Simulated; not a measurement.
# Mg_i (8-fold void) (−1) in a 54-atom cell of MgO (Fm-3m)

Aim: the structure, spin and electronic states of Mg_i (8-fold void) in MgO (Fm-3m) with charge −1. The model is a cell of 54 host atoms with 1 Mg put in.

Method: plane-wave PAW DFT, r2SCAN; relaxation and single points of a defect supercell at fixed charge in a uniform background.

## Step 1: The structure

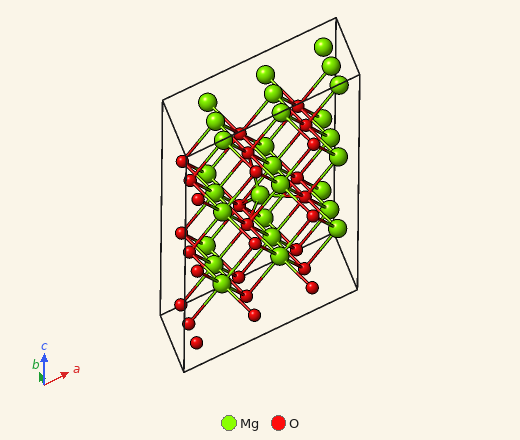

The starting structure, seen slightly off an axis (magnesium green, oxygen red). Bonds to atoms that aren't drawn are left out.

The cell holds 55 atoms: 28 Mg and 27 O. Its edges and angles: a = 8.925 Å, b = 8.925 Å, c = 8.925 Å, α = 60.0°, β = 60.0°, γ = 60.0°. It derives from MgO (space group Fm-3m). Nearest the centre at fractional (0.250, 0.250, 0.917): Mg55 at 0.00 Å, Mg25 at 1.82 Å, O2 at 1.82 Å, Mg19 at 1.82 Å, O24 at 1.82 Å, O12 at 1.82 Å, Mg7 at 1.82 Å, Mg29 at 1.82 Å. The cell carries charge −1.

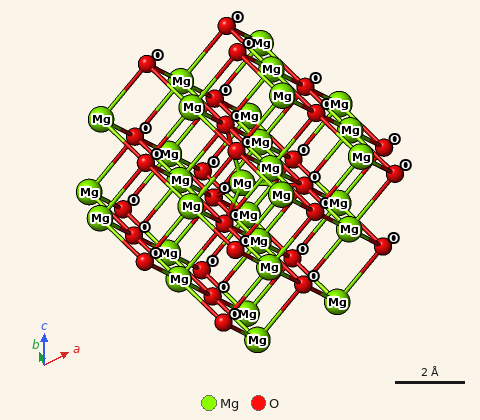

The atoms within 5 Å of the centre.

As a file:

```xyz
55
Lattice="0.0000 6.3112 6.3112 6.3112 0.0000 6.3112 6.3112 6.3112 0.0000" Properties=species:S:1:pos:R:3 pbc="T T T"
Mg    0.0000    0.0000    0.0000
O     2.1037    2.1037    2.1037
Mg    2.1037    2.1037    0.0000
O     4.2075    4.2075    2.1037
Mg    4.2075    4.2075    0.0000
O     6.3112    6.3112    2.1037
Mg    2.1037    0.0000    2.1037
O     4.2075    2.1037    4.2075
Mg    4.2075    2.1037    2.1037
O     6.3112    4.2075    4.2075
Mg    6.3112    4.2075    2.1037
O     8.4150    6.3112    4.2075
Mg    4.2075    0.0000    4.2075
O     6.3112    2.1037    6.3112
Mg    6.3112    2.1037    4.2075
O     8.4150    4.2075    6.3112
Mg    8.4150    4.2075    4.2075
O    10.5187    6.3112    6.3112
Mg    0.0000    2.1037    2.1037
O     2.1037    4.2075    4.2075
Mg    2.1037    4.2075    2.1037
O     4.2075    6.3112    4.2075
Mg    4.2075    6.3112    2.1037
O     6.3112    8.4150    4.2075
Mg    2.1037    2.1037    4.2075
O     4.2075    4.2075    6.3112
Mg    4.2075    4.2075    4.2075
O     6.3112    6.3112    6.3112
Mg    6.3112    6.3112    4.2075
O     8.4150    8.4150    6.3112
Mg    4.2075    2.1037    6.3112
O     6.3112    4.2075    8.4150
Mg    6.3112    4.2075    6.3112
O     8.4150    6.3112    8.4150
Mg    8.4150    6.3112    6.3112
O    10.5187    8.4150    8.4150
Mg    0.0000    4.2075    4.2075
O     2.1037    6.3112    6.3112
Mg    2.1037    6.3112    4.2075
O     4.2075    8.4150    6.3112
Mg    4.2075    8.4150    4.2075
O     6.3112   10.5187    6.3112
Mg    2.1037    4.2075    6.3112
O     4.2075    6.3112    8.4150
Mg    4.2075    6.3112    6.3112
O     6.3112    8.4150    8.4150
Mg    6.3112    8.4150    6.3112
O     8.4150   10.5187    8.4150
Mg    4.2075    4.2075    8.4150
O     6.3112    6.3112   10.5187
Mg    6.3112    6.3112    8.4150
O     8.4150    8.4150   10.5187
Mg    8.4150    8.4150    8.4150
O    10.5187   10.5187   10.5187
Mg    7.3631    7.3631    3.1556
```

Screening for the image-charge correction: ε∞ = 3.24, ε0 = 10.37, from a response run on this crystal (DFPT, PBEsol) at that run's own cell.

The cell's shortest repeat is 8.9 Å.

Spin is on, and the cell's moment is fixed at 1 μB.

## Step 2: Relaxation, r2SCAN

Each atom starts 0.05 Å or so off its site in a random direction: a symmetric start keeps its symmetry, and would miss off-centre moves and Jahn–Teller distortions. Forces are taken at one point at (¼, ¼, ¼). The cell holds 1 electron more than the neutral one, with a uniform background that keeps it neutral on the whole. The electron count is odd, so at least one spin is unpaired; this run locks the moment at 1 μB.

Input file qm1_M1.relax/input.yaml:

```yaml
crystal:
  lattice:
    - [0.0, 2.10374764, 2.10374764]
    - [2.10374764, 0.0, 2.10374764]
    - [2.10374764, 2.10374764, 0.0]
  atoms:
    - { symbol: Mg, position: [0.0, 0.0, 0.0] }
    - { symbol: O, position: [0.5, 0.5, 0.5] }
  supercell: [3, 3, 3]
  defects: [{ interstitial: { symbol: Mg, position: [0.25, 0.25, 0.916667] } }]
total_charge: -1
basis:
  ecutwfc: 500
  xc_grid: 2
hamiltonian:
  xc: r2scan
  pseudopotentials: { kind: paw, paw: { folder: soft_1 } }
kpoints:
  mp_grid: { grid: [1, 1, 1], shift: [0.25, 0.25, 0.25] }
magnetization:
  spin_polarized: true
  initial_magnetization: 1
  spin_locking: { lock_magnetization: hard }
scf:
  occupations: { method: fixed }
  max_iter: 80
output:
  forces: true
  charged_corrections: { epsilon: 3.24, static_epsilon: 10.37 }
relax:
  f_tol: 0.02
  max_steps: 80
  random_displacement: { amplitude: 0.05, seed: 1103 }
checkpoint:
  write: "../qm1_M1.relax.run"
  compress: false
  write_wavefunctions: true
  write_every: 100000
```

The run is started by

```bash
$ dft run input.yaml --threads 4 --pin off --max-ram 7536MiB --backend cpu --events-out ev --progress --plain --runs-dir out
```

Numbers of over 12 decimals in the logs are rounded to 6 here.

Log:

```text
[... repeated set-up lines and file paths are left out, and long positions are rounded to six places ...]
Warning: This run holds its total moment fixed (magnetization.spin_locking.lock_magnetization: hard) and mixes its density by anderson or broyden (scf.mixing.algorithm, typed or taken by auto). [...]
Engine: dft, x86_64-unknown-linux-gnu
Pseudopotentials: kind: paw
Pseudopotential: Mg, paw, valence charge 10, recommended cutoff 500 eV (meta_gga), soft_1/Mg.paw
Pseudopotential: O, paw, valence charge 6, recommended cutoff 500 eV (meta_gga), soft_1/O.paw
Functional definition: r2SCAN
  parameter k0 = 0.174
  parameter k1 = 0.065
  parameter a1 = 4.9479
  exchange = r2scan_x(k0 = k0, k1 = k1, a1 = a1)
  correlation = r2scan_c
Crystal: 55 atoms, lattice volume = 502.776 Å³
Basis set: ecut = 500 eV, 12675 PW (Γ), exchange–correlation on 144×144×144 points (8 copies of the dense FFT grid, shifted against one another)
Bands: 277, of which v1, the nominal top of the filled ones, is band 222 counted from 1 (221 counted from 0)
Symmetry: 1 space group operations
k-points: 1
Non-local potential: Mg, projectors of the file, l = 0: 3, l = 1: 2, l = 2: 1
Non-local potential: O, projectors of the file, l = 0: 2, l = 1: 2, l = 2: 1
PAW form: soft (Blöchl's): semilocal exchange-correlation on the pseudo side does not see the compensation charge
PAW frozen core: Mg, regenerated for the run's functional (the file was generated under x = pbe(κ = 0.804, μ = 0.219515), c = pbe(β = 0.066725))
PAW frozen core: O, regenerated for the run's functional (the file was generated under x = pbe(κ = 0.804, μ = 0.219515), c = pbe(β = 0.066725))
PAW one-centre angular grid: Mg, 302 points (default); XC on 224 Gauss nodes
PAW one-centre angular grid: O, 302 points (default); XC on 160 Gauss nodes
Initial density: superposition of atomic densities (chi_scale 0.1, normalization cell, long waves kept (reshape's long-wave potential 0.24 eV rms))
Starting moments: Σ|m| = 1 μB on 55 of 55 sites
Initial wavefunctions: pseudopotential atomic-orbital guess
Functional: x = r2scan, c = r2scan; τ floored in thin density (d = 2e-4 eV/Å³)
SCF iter   1: F=—  HF=-69334.845940 eV  |F-HF|=—  |Δ(HF+E_count)|=         —  Δρ=3.84e-2 (↑3.50e-2 ↓3.84e-2)  dr2=1.66e1  dr2_τ=5.03e-1  dr2_m=3.69e-2  M=1.000 μB ∫|m|=1.004 μB  β_m=1.20  ethr=3.10e-3  ⟨swp⟩=5.0  Hψ=1812  notcnv=0  defer=104
preconditioner: auto → Resta (q_TF=auto, 2.671 Å⁻¹)  ε∞=3.6  [insulator: Δε(μ)=0.485 eV  Ē_g=13.215 eV  n_scr=168 (ndim 8)  ℏωp=21.3 eV  f_vac=0.000  ε∞_Penn≈3.6]
spin=Collinear: Resta preconditioning applied to the charge; magnetization (m = ρ↑ − ρ↓) channel mixes plain (no charge-response kernel on spin).
SCF iter   2: F=—  HF=-69340.169973 eV  |F-HF|=—  |Δ(HF+E_count)|=    5.32e0  Δρ=2.60e-2 (↑2.60e-2 ↓2.54e-2)  dr2=8.50e0  dr2_τ=7.52e-2  dr2_m=1.88e-3  M=1.000 μB ∫|m|=1.064 μB  β_m=1.20  ethr=3.10e-3  ⟨swp⟩=3.5  Hψ=1018  notcnv=0  defer=103  κ⁻¹=1.0e0(r=1)
SCF iter   3: F=—  HF=-69343.421384 eV  |F-HF|=—  |Δ(HF+E_count)|=    3.25e0  Δρ=9.60e-3 (↑8.93e-3 ↓9.60e-3)  dr2=1.18e0  dr2_τ=2.12e-2  dr2_m=4.27e-3  M=1.000 μB ∫|m|=1.091 μB  β_m=1.20  ethr=1.92e-3  ⟨swp⟩=4.0  Hψ=874  notcnv=0  defer=103  κ⁻¹=1.1e-1(r=2)
SCF iter   4: F=—  HF=-69344.441289 eV  |F-HF|=—  |Δ(HF+E_count)|=    1.02e0  Δρ=4.19e-3 (↑4.04e-3 ↓4.19e-3)  dr2=1.93e-1  dr2_τ=3.15e-3  dr2_m=1.83e-3  M=1.000 μB ∫|m|=1.078 μB  β_m=1.20  ethr=2.67e-4  ⟨swp⟩=3.5  Hψ=988  notcnv=0  defer=105  κ⁻¹=9.3e-3(r=3)
SCF iter   5: F=—  HF=-69344.524074 eV  |F-HF|=—  |Δ(HF+E_count)|=   8.28e-2  Δρ=1.92e-3 (↑1.92e-3 ↓1.84e-3)  dr2=4.41e-2  dr2_τ=6.45e-4  dr2_m=1.03e-3  M=1.000 μB ∫|m|=1.065 μB  β_m=1.20  ethr=4.37e-5  ⟨swp⟩=5.0  Hψ=915  notcnv=0  defer=107  κ⁻¹=3.6e-3(r=4)
SCF iter   6: F=—  HF=-69344.548354 eV  |F-HF|=—  |Δ(HF+E_count)|=   2.43e-2  Δρ=8.13e-4 (↑7.62e-4 ↓8.13e-4)  dr2=9.54e-3  dr2_τ=1.28e-4  dr2_m=1.67e-4  M=1.000 μB ∫|m|=1.065 μB  β_m=1.20  ethr=9.96e-6  ⟨swp⟩=4.5  Hψ=914  notcnv=0  defer=107  κ⁻¹=1.1e-3(r=5)
SCF iter   7: F=—  HF=-69344.554630 eV  |F-HF|=—  |Δ(HF+E_count)|=   6.28e-3  Δρ=3.71e-4 (↑3.70e-4 ↓3.71e-4)  dr2=1.40e-3  dr2_τ=2.67e-5  dr2_m=3.92e-5  M=1.000 μB ∫|m|=1.067 μB  β_m=1.20  ethr=2.15e-6  ⟨swp⟩=3.0  Hψ=974  notcnv=0  defer=107  κ⁻¹=1.2e-4(r=6)
SCF iter   8: F=—  HF=-69344.557147 eV  |F-HF|=—  |Δ(HF+E_count)|=   2.52e-3  Δρ=1.92e-4 (↑1.92e-4 ↓1.67e-4)  dr2=4.30e-4  dr2_τ=7.42e-6  dr2_m=1.34e-5  M=1.000 μB ∫|m|=1.067 μB  β_m=1.20  ethr=3.15e-7  ⟨swp⟩=3.0  Hψ=684  notcnv=0  defer=107  κ⁻¹=2.6e-5(r=7)
SCF iter   9: F=—  HF=-69344.557469 eV  |F-HF|=—  |Δ(HF+E_count)|=   3.22e-4  Δρ=1.29e-4 (↑1.29e-4 ↓1.13e-4)  dr2=2.17e-4  dr2_τ=3.36e-6  dr2_m=3.16e-6  M=1.000 μB ∫|m|=1.067 μB  β_m=1.20  ethr=9.71e-8  ⟨swp⟩=3.0  Hψ=683  notcnv=0  defer=107  κ⁻¹=4.8e-6(r=8)
SCF iter  10: F=—  HF=-69344.557688 eV  |F-HF|=—  |Δ(HF+E_count)|=   2.19e-4  Δρ=6.11e-5 (↑5.86e-5 ↓6.11e-5)  dr2=4.84e-5  dr2_τ=8.00e-7  dr2_m=4.04e-7  M=1.000 μB ∫|m|=1.067 μB  β_m=1.20  ethr=4.90e-8  ⟨swp⟩=3.0  Hψ=907  notcnv=0  defer=107  κ⁻¹=2.9e-6(r=8)
SCF iter  11: F=—  HF=-69344.557760 eV  |F-HF|=—  |Δ(HF+E_count)|=   7.23e-5  Δρ=2.55e-5 (↑2.55e-5 ↓2.21e-5)  dr2=6.71e-6  dr2_τ=1.25e-7  dr2_m=4.71e-7  M=1.000 μB ∫|m|=1.067 μB  β_m=1.20  ethr=2.26e-9  ⟨swp⟩=2.5  Hψ=1851  notcnv=0  κ⁻¹=5.0e-6(r=8)
SCF iter  12: F=—  HF=-69344.557767 eV  |F-HF|=—  |Δ(HF+E_count)|=   6.48e-6  Δρ=1.62e-5 (↑1.62e-5 ↓1.45e-5)  dr2=2.74e-6  dr2_τ=5.46e-8  dr2_m=7.79e-8  M=1.000 μB ∫|m|=1.067 μB  β_m=1.20  ethr=1.51e-9  ⟨swp⟩=4.5  Hψ=1500  notcnv=0  κ⁻¹=9.5e-6(r=8)
SCF iter  13: F=-69344.557770 eV  HF=-69344.557769 eV  |F-HF|=3.90e-7  |Δ(HF+E_count)|=   2.59e-6  Δρ=6.42e-6 (↑6.42e-6 ↓6.34e-6)  dr2=3.89e-7  dr2_τ=1.11e-8  dr2_m=9.47e-9  M=1.000 μB ∫|m|=1.067 μB  ethr=6.19e-10  ⟨swp⟩=4.5  Hψ=1452  notcnv=0
SCF 1 converged in 13 iterations: F = -69344.557770 eV  dr2 = 3.89e-7
  greatest PAW one-centre occupation: 1.001 electrons in one spin orbital (limit 2), on the Mg atom at site 54 (counted from 0), in its partial waves of l = 1
relax step   1: F+E_penalty+E_count = -69344.55776956 eV  Δ(F+E_penalty+E_count) = +0.000e0 eV  max|allowed force component| = 6.355e0 eV/Å  Δτ_max = 0.0000 Å  (13 SCF iters, dr2 threshold 1.00e-5 eV, accepted)
[... the SCF cycles and remarks between the steps are left out from here to the last step ...]
relax step   2: F+E_penalty+E_count = -69349.49810685 eV  Δ(F+E_penalty+E_count) = -4.940e0 eV  max|allowed force component| = 3.714e0 eV/Å  Δτ_max = 0.1672 Å  (10 SCF iters, dr2 threshold 1.00e-4 eV, accepted)
[...]
SCF iter   2: F=—  HF=-69353.667177 eV  |F-HF|=—  |Δ(HF+E_count)|=   5.00e-4  Δρ=3.30e-4 (↑3.30e-4 ↓3.04e-4)  dr2=1.43e-3  dr2_τ=2.23e-5  dr2_m=4.44e-6  M=1.000 μB ∫|m|=1.135 μB  β_m=1.20  ethr=7.14e-7  ⟨swp⟩=2.0  Hψ=987  notcnv=0  defer=107  κ⁻¹=1.0e0(r=1)
SCF iter   3: F=—  HF=-69353.667325 eV  |F-HF|=—  |Δ(HF+E_count)|=   1.48e-4  Δρ=1.79e-4 (↑1.75e-4 ↓1.79e-4)  dr2=4.17e-4  dr2_τ=7.10e-6  dr2_m=4.40e-7  M=1.000 μB ∫|m|=1.136 μB  β_m=1.20  ethr=3.22e-7  ⟨swp⟩=2.0  Hψ=855  notcnv=0  defer=107  κ⁻¹=6.0e-2(r=2)
SCF iter   4: F=—  HF=-69353.667465 eV  |F-HF|=—  |Δ(HF+E_count)|=   1.41e-4  Δρ=6.13e-5 (↑5.73e-5 ↓6.13e-5)  dr2=4.71e-5  dr2_τ=6.64e-7  dr2_m=1.23e-6  M=1.000 μB ∫|m|=1.136 μB  β_m=1.20  ethr=9.42e-8  ⟨swp⟩=2.0  Hψ=852  notcnv=0  defer=98  κ⁻¹=3.5e-3(r=3)
SCF iter   5: F=—  HF=-69353.668090 eV  |F-HF|=—  |Δ(HF+E_count)|=   6.25e-4  Δρ=2.11e-5 (↑2.11e-5 ↓2.05e-5)  dr2=6.50e-6  dr2_τ=7.42e-8  dr2_m=2.87e-7  M=1.000 μB ∫|m|=1.136 μB  β_m=1.20  ethr=1.06e-8  ⟨swp⟩=3.0  Hψ=854  notcnv=0  defer=94  κ⁻¹=5.0e-4(r=4)
SCF iter   6: F=—  HF=-69353.668095 eV  |F-HF|=—  |Δ(HF+E_count)|=   4.07e-6  Δρ=1.28e-5 (↑1.20e-5 ↓1.28e-5)  dr2=2.19e-6  dr2_τ=2.42e-8  dr2_m=4.45e-8  M=1.000 μB ∫|m|=1.135 μB  β_m=1.20  ethr=1.47e-9  ⟨swp⟩=3.0  Hψ=853  notcnv=0  defer=95  κ⁻¹=2.2e-4(r=5)
SCF iter   7: F=—  HF=-69353.668095 eV  |F-HF|=—  |Δ(HF+E_count)|=   7.52e-7  Δρ=5.58e-6 (↑5.58e-6 ↓5.49e-6)  dr2=4.31e-7  dr2_τ=4.70e-9  dr2_m=1.06e-8  M=1.000 μB ∫|m|=1.135 μB  β_m=1.20  ethr=4.94e-10  ⟨swp⟩=3.0  Hψ=853  notcnv=0  defer=95  κ⁻¹=2.2e-5(r=6)
SCF iter   8: F=—  HF=-69353.668096 eV  |F-HF|=—  |Δ(HF+E_count)|=   4.10e-7  Δρ=2.68e-6 (↑2.48e-6 ↓2.68e-6)  dr2=9.33e-8  dr2_τ=1.10e-9  dr2_m=5.33e-9  M=1.000 μB ∫|m|=1.136 μB  β_m=1.20  ethr=2.26e-11  ⟨swp⟩=4.0  Hψ=1675  notcnv=0  κ⁻¹=1.0e-5(r=7)
SCF iter   9: F=-69353.668096 eV  HF=-69353.668096 eV  |F-HF|=1.07e-8  |Δ(HF+E_count)|=   1.48e-7  Δρ=1.13e-6 (↑1.13e-6 ↓1.09e-6)  dr2=1.69e-8  dr2_τ=2.49e-10  dr2_m=4.18e-10  M=1.000 μB ∫|m|=1.136 μB  ethr=2.11e-11  ⟨swp⟩=4.5  Hψ=1624  notcnv=0
SCF 10 converged in 9 iterations: F = -69353.668096 eV  dr2 = 1.69e-8
relax step  10: F+E_penalty+E_count = -69353.66809583 eV  Δ(F+E_penalty+E_count) = -6.825e-4 eV  max|allowed force component| = 1.561e-2 eV/Å  Δτ_max = 0.0125 Å  (9 SCF iters, accepted)
NSCF: frozen V_eff on 1 k-points
the band table was solved once a step of the walk had ended and its energy, with any forces and stress, was formed, with the checks that follow a solve (2261 applications of the Hamiltonian). They found nothing against the state; [...]
iter 1 solved again at ethr=3.82e-12 eV; its pass at ethr=3.10e-3 eV (dr2=1.69e-8 eV) is discarded
SCF iter   1: F=—  HF=-69353.668096 eV  |F-HF|=—  |Δ(HF+E_count)|=         —  Δρ=1.13e-6 (↑1.13e-6 ↓1.09e-6)  dr2=1.69e-8  dr2_τ=2.49e-10  dr2_m=4.18e-10  M=1.000 μB ∫|m|=1.136 μB  β_m=1.20  ethr=3.82e-12  ⟨swp⟩=1.0  Hψ=1540  notcnv=0
SCF iter   2: F=-69353.668096 eV  HF=-69353.668096 eV  |F-HF|=6.08e-9  |Δ(HF+E_count)|=   8.25e-9  Δρ=8.12e-7 (↑8.12e-7 ↓7.69e-7)  dr2=9.33e-9  dr2_τ=1.22e-10  dr2_m=8.00e-11  M=1.000 μB ∫|m|=1.135 μB  ethr=3.81e-12  ⟨swp⟩=3.0  Hψ=1178  notcnv=0
SCF 11 converged in 2 iterations: F = -69353.668096 eV  dr2 = 9.33e-9
NSCF: frozen V_eff on 1 k-points
the band table was solved once a step of the walk had ended and its energy, with any forces and stress, was formed, with the checks that follow a solve (1607 applications of the Hamiltonian). They found nothing against the state; [...]
SCF converged after 2 iterations
Stability not checked: this state was not tested for a lower state beside it, because the mixer in use, unlike msr1, does not test its closes by its own steps (another_mixer; see scf.mixing.algorithm and scf.lower_state_search)
Magnetization: 1.0000 μB (222.0000 up, 221.0000 down)
Absolute magnetization: 1.1273 μB (∫|ρ↑−ρ↓|, with the PAW one-centre terms)
Spin contamination: 0.0159 ħ² per cell (⟨S²⟩ above its minimum at these occupations)
Per-site moments (μB) at R_I (Å): [(0.00227509, 0.798470), (0.00586732, 0.881567), (0.00327178, 0.859475), [... 52 left out ...]
Free energy (F): -69353.668096 eV
Harris-Foulkes:  -69353.668096 eV  (|F-HF|=6.08e-9)
Internal energy: -69353.668096 eV  (E = F + TS)
E sigma→0 (E₀):  -69353.668096 eV
Fermi energy:    14.524678 (↑ 14.524678, ↓ 13.560946) eV
--- Per-component energies (eV) ---
  E_band       = -8601.410497
  E_kinetic    = 6728.709331
  E_local      = -47068.844635  (includes V_loc(G=0)·N_el)
  E_nonlocal   = 6863.973407
  E_hartree    = 15679.511713
  E_xc         = -2712.998612
  E_vxc        = -3908.626059  (∫ρ·V_xc dr)
  E_paw        = -12966.065006  (= ΣΔE_a)
  E_vpaw       = -2824.623938  (= ΣTr[D̂ρ^β])
  E_aug_tail   = 0.006890  (compensation charges beyond the density's cutoff)
  E_vtau       = 248.971266  (kinetic-family band-sum trace: ∫τ·v_τ [+ j·A + Jᵃ·Aᵃ] dr)
  E_ewald      = -35876.364947
  E_core_change = -1.596236  (= ΣΔE_core)
  E_smearing   = -0.000000  (= −TS)
  E_closure    = -0.000000  (closes the sum)
  E_deformation_potential = -18.821053  (in the stress; not in F)
  Σ components = -69353.668096   (vs F -69353.668096, Δ=0.00e0)
--- Forces (eV/Å), atoms counted from 1 ---
  atom   1  Mg     0.00229301     0.00084915     0.00103589
  atom   2  O     -0.00260342     0.00533993    -0.00161080
  [... 3 atoms left out ...]
  atom   6  O     -0.00950369     0.01035131    -0.00396065
  atom   7  Mg    -0.00136611    -0.00290843     0.00044489
  atom   8  O      0.00252371     0.00080938     0.00057729
  [... 3 atoms left out ...]
  atom  12  O      0.00196195     0.00126665     0.00657211
  [... 6 atoms left out ...]
  atom  19  Mg     0.00549508     0.00056071    -0.00116507
  [... 4 atoms left out ...]
  atom  24  O      0.00179473    -0.00083252    -0.00886949
  atom  25  Mg     0.00093939     0.00167907    -0.00300132
  [... 3 atoms left out ...]
  atom  29  Mg    -0.00435433     0.00763078     0.00447643
  [... 25 atoms left out ...]
  atom  55  Mg     0.00646573     0.00008775    -0.00244441
  max |Σ_I F_I| component: 5.62e-3 eV/Å
--- Charged-cell corrections in eV (Makov–Payne, q = -1.000 e, ε = 10.370) ---
  F (periodic)     = -69353.668096  (uncorrected; the corrections below are reported, never added to it)
  E_corr1          = +0.252188  (monopole, q²α_M/2εL)
  F Makov-Payne    = -69353.415908  (F + E_corr1; no measured alignment; for a localised charge, not one spread in a band: unchecked)
  no potential alignment in this run, which stands beside a crystal: run the host's input off dft write-host-input, and read the two finished runs by dft place-levels (neither reads a slab, a wire or a sheet, whose cell leaves a vacuum)
--- Band table (eV) ---
  k-point 0 ↑: bands = ["-67.1690", "-67.1612", "-67.1462", "-67.1394", [... 269 left out ...] "21.6654", "21.7671", "21.7930", "21.9101"]
  k-point 0 ↓: bands = ["-67.1668", "-67.1591", "-67.1453", "-67.1386", [... 269 left out ...] "21.7298", "21.7971", "21.8378", "21.9398"]
--- Relaxed structure (10 steps of the walk, 10 accepted, 0 SCFs on fresh bases) ---
  F+E_penalty+E_count = -69353.66809583 eV   max|allowed force component| = 1.561e-2 eV/Å
  atoms:
    - { symbol: Mg, position: [-0.005338, -0.005162, 0.007214] }
    - { symbol: O, position: [0.168355, 0.168467, 0.161081] }
    [... 3 atoms left out ...]
    - { symbol: O, position: [0.147678, 0.148219, 0.863722] }
    - { symbol: Mg, position: [-0.026673, 0.336789, 0.019611] }
    - { symbol: O, position: [0.162315, 0.500855, 0.171714] }
    [... 3 atoms left out ...]
    - { symbol: O, position: [0.146955, 0.507669, 0.862850] }
    [... 6 atoms left out ...]
    - { symbol: Mg, position: [0.336735, -0.026624, 0.019565] }
    [... 4 atoms left out ...]
    - { symbol: O, position: [0.507793, 0.147210, 0.862633] }
    - { symbol: Mg, position: [0.336761, 0.336873, 0.019731] }
    [... 3 atoms left out ...]
    - { symbol: Mg, position: [0.381567, 0.381990, 0.520331] }
    [... 25 atoms left out ...]
    - { symbol: Mg, position: [0.281293, 0.281273, 0.823105] }
```

Wall time 5.8 min (4 threads of Intel Xeon Platinum 8259CL at 2.50GHz (Skylake/Cascade Lake), shared host); peak memory 2.5 GiB.

[end of part 1 of 3]

[Logs are printed without paths, hosts, clocks, repeated set-up lines and the standing remarks that a program may print on its own settings, such as how far it seeks lower states.]

[Hosts, paths, dates, database ids (printed as entryN), source tags and the programs' standing remarks are cut or masked in the printed files.]

[A defect's name tells the site on which it was built; relaxed atoms can leave that site.]

[For some hosts the program warned that the k-mesh of the response run may be too coarse for force constants and the static dielectric constant; such warnings are not shown here.]
